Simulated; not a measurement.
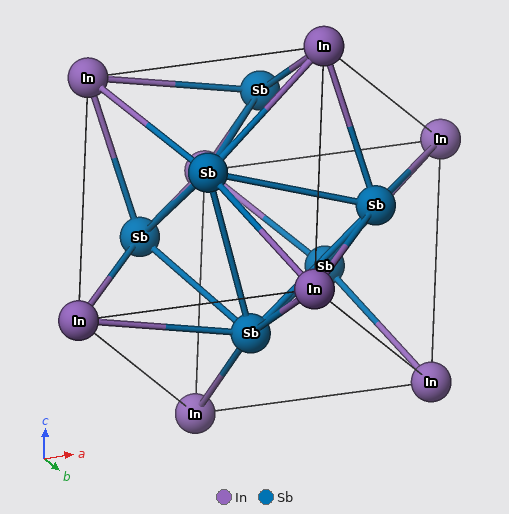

Drawn in the ball-and-stick manner and seen from a general direction. The lines enclose the unit cell; boundary atoms appear with their images. Cell: a = 4.754 Å, b = 4.794 Å, c = 4.906 Å, α = 92.49°, β = 87.77°, γ = 82.79°.

Describe this structure.

Composition: InSb3. The atoms as placed leave only P1. Counting shared atoms by their share gives 1 In, 3 Sb, or 4 atoms.

It goes back to a structure listed in the Materials Project. The cell was then strained or its atoms displaced on purpose. An electronic-structure calculation with the program was run on it.

The PBE+D3(BJ) single point behind this (4 atoms in its input) took 68 s on 2 threads of Intel Xeon at 2.7 GHz, with a peak memory of 1.5 GiB. The host was shared, and the program was a development build.
